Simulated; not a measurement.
Input file:

```
crystal:
  lattice:
    - [0.0, 3.699, 3.699]
    - [3.699, 0.0, 3.699]
    - [3.699, 3.699, 0.0]
  atoms:
    - { symbol: Hf, position: [0.5, 0.5, 0.5] }
    - { symbol: Hf, position: [0.75, 0.75, 0.75] }
    - { symbol: V, position: [0.125, 0.125, 0.125] }
    - { symbol: V, position: [0.625, 0.125, 0.125] }
    - { symbol: V, position: [0.125, 0.125, 0.625] }
    - { symbol: V, position: [0.125, 0.625, 0.125] }
basis:
  ecutwfc: 420
kpoints:
  mp_grid: { grid: [8, 8, 8] }
hamiltonian:
  xc: pbesol
scf:
  occupations: { method: gaussian, width: 0.1 }
output:
  forces: true
  stress: true
  eigenvalues: true
  populations: true
  write_density: true
  write_potential: true
  elf: true
  volumetric_format: npy
```

Launched as:

```sh
dft run input.yaml --threads 1 --pin off --max-ram 2560MiB --backend cpu --events-out ev --progress --plain --runs-dir out
```

Below, planes, directions and counts refer to the conventional cell (a = 7.40 Å, b = 7.40 Å, c = 7.40 Å, α = 90.00°, β = 90.00°, γ = 90.00°).

Space group Fd-3m; computed pressure about −10 GPa in this cell; computed without spin polarisation.

Theory: DFT PBEsol, scalar-relativistic, plane waves, PAW.

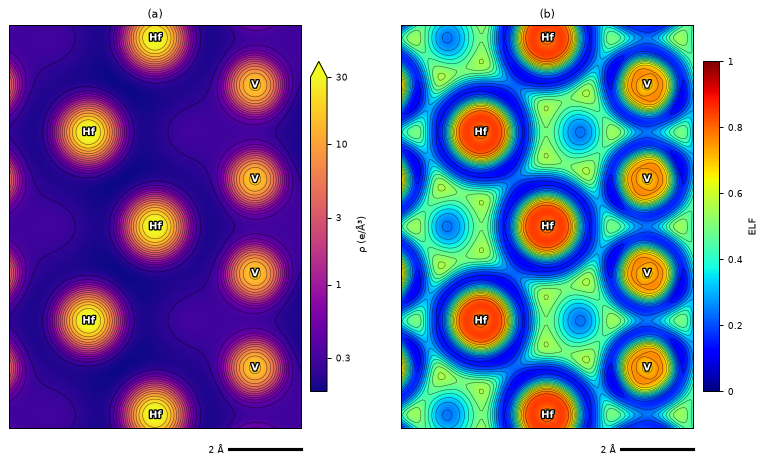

HfV$_{2}$. (a) valence charge density (pseudo); (b) electron localisation function on the (101) plane of the conventional cell.

The density is the valence pseudo-density of a PAW calculation; it isn't the true density close to the nuclei.

> Describe what can be read from this map.

- Atoms in the plane: Hf and V.
- V–V (2.62 Å): ρ at the midpoint is about 0.3 e/Å³; the ELF is about 0.25 at the midpoint: no shared electron pair shows on this line.
- Hf–V (3.07 Å): ρ is about 0.2 e/Å³ halfway; the ELF is about 0.30 at the midpoint; no localised pair shows between them.
- Hf–Hf (3.20 Å): ρ is about 0.17 e/Å³ halfway; the ELF is about 0.25 at the midpoint: no shared electron pair shows on this line.
- Between the atoms the lowest density in this plane is 0.17 e/Å³.
- The features right at Hf and V lie inside the PAW spheres, where the map follows smoothed inner orbitals and isn't to be read closely.

The PBEsol single point behind this (6 atoms in its input) took 18 s on one thread of Arm Neoverse V1, with a peak memory of 0.45 GiB. The host was shared, and the program was a development build.
